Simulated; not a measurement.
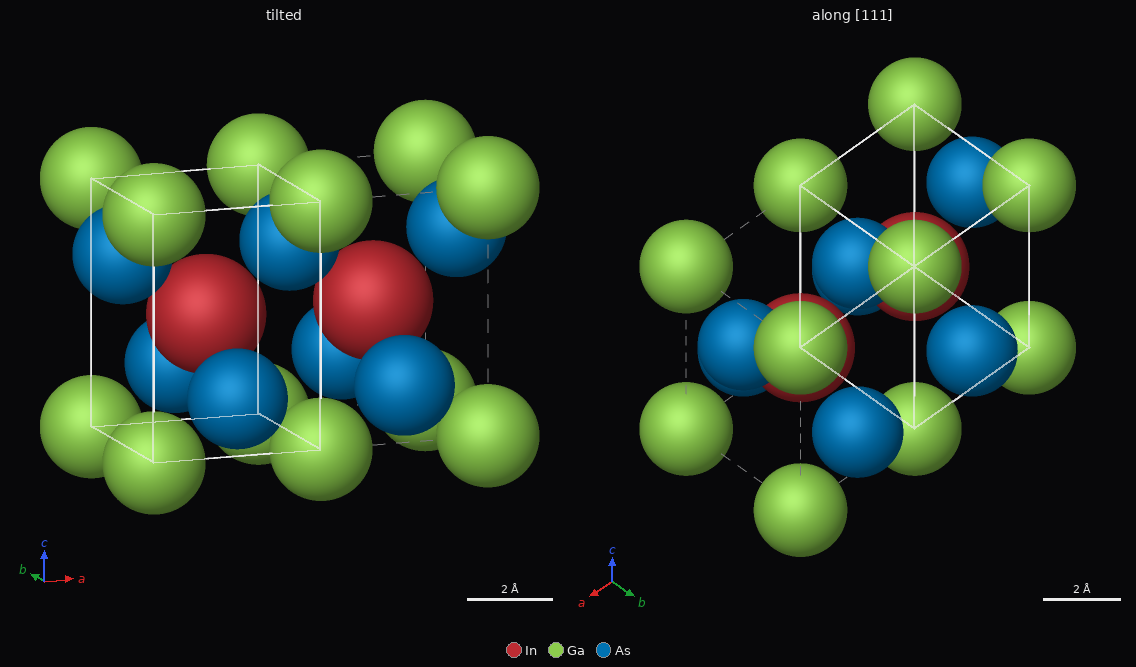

A space-filling rendering, viewed slightly off an axis and along [111]. The structure is repeated 2×1×1 times; solid lines mark one conventional unit cell. Cell: a = 4.209 Å, b = 4.209 Å, c = 6.000 Å, α = 90.00°, β = 90.00°, γ = 90.00°.

Characterise what is shown.

The formula is InGaAs$_{2}$. Its lattice is primitive tetragonal, its space group P-4m2 (No. 115). One cell contains 1 In, 1 Ga, 2 As, 4 atoms in all. Each In atom has four As in a tetrahedral arrangement at about 2.7 Å around it. Ga is surrounded by four As in a tetrahedral arrangement at about 2.5 Å. Each As atom has two In and two Ga in a tetrahedral arrangement (about 2.7 Å to In, 2.5 Å to Ga) around it.

The cell started as a structure listed in the Materials Project. The final geometry of a relaxation with DFT PBE, scalar-relativistic, plane waves, PAW is shown.

Run time: the PBE cell relaxation behind this (4 atoms in its input) took 3 min of wall time on one thread of Intel Xeon Platinum 8259CL (Skylake/Cascade Lake). The host was shared, and the program was a development build.
